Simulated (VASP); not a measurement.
# NbRh seen along its three axes

NbRh in the tetragonal space group P4/mmm, a = 2.856 Å and c = 3.823 Å. Cell and atoms were relaxed with r²SCAN in VASP.

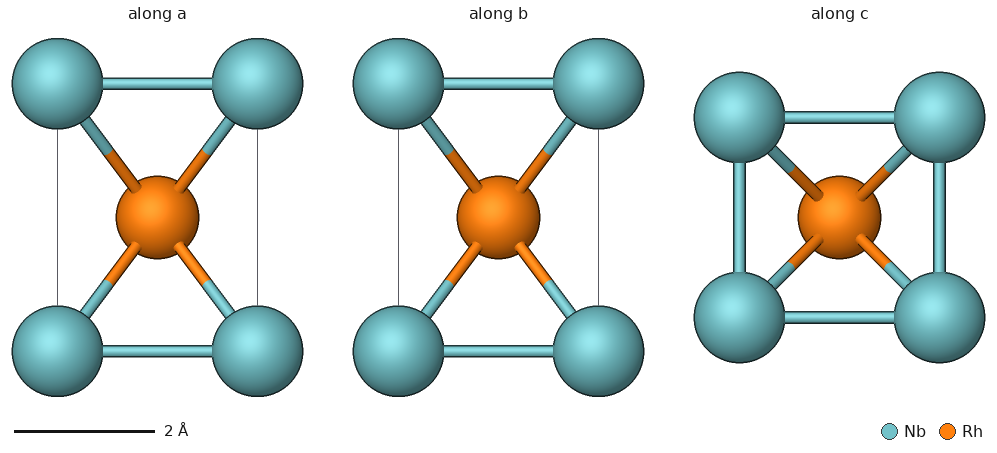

Down c the outline of the cell is a square, 2.86 Å on a side. The other two views show the cell's height c = 3.82 Å.

Atoms that lie behind one another merge in such a view: the 9 balls drawn show at 5 places down a, 5 places down b and 5 places down c.

Cost of the run (VASP, cell relaxation, r2SCAN, NbRh, 2 atoms, k-mesh 8×8×6, cutoff 400 eV): 1.9 min of wall time on 2 MPI ranks of AMD EPYC 9R45 (Zen 5), shared host.
